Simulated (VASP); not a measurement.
# Which axis? Three views of TiAl₃

TiAl₃ (space group I4/mmm, No. 139), a = 3.816 Å and c = 8.550 Å. Cell and atoms were relaxed with PBEsol in VASP.

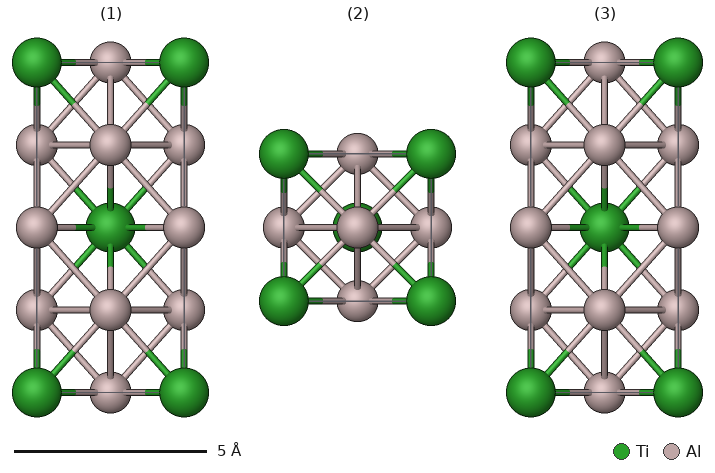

## Questions

1. Which panel looks down c?

## Answers

1. Panel (2). Down c the outline of a tetragonal cell is a square, 3.82 Å on a side. The other two show rectangles of 3.82 by 8.55 Å.

Atoms that lie behind one another merge in such a view: the 23 balls drawn show at 15 places down a, 15 places down b and 9 places down c.

The run says nothing on whether this crystal structure is the stable one.

Run time: 57 s on 4 MPI ranks of Intel Xeon Platinum 8488C (Sapphire Rapids), shared host (VASP, whole script (driven by ASE), PBEsol, TiAl3, 4 atoms, k-mesh 9×9×9, cutoff 400 eV).
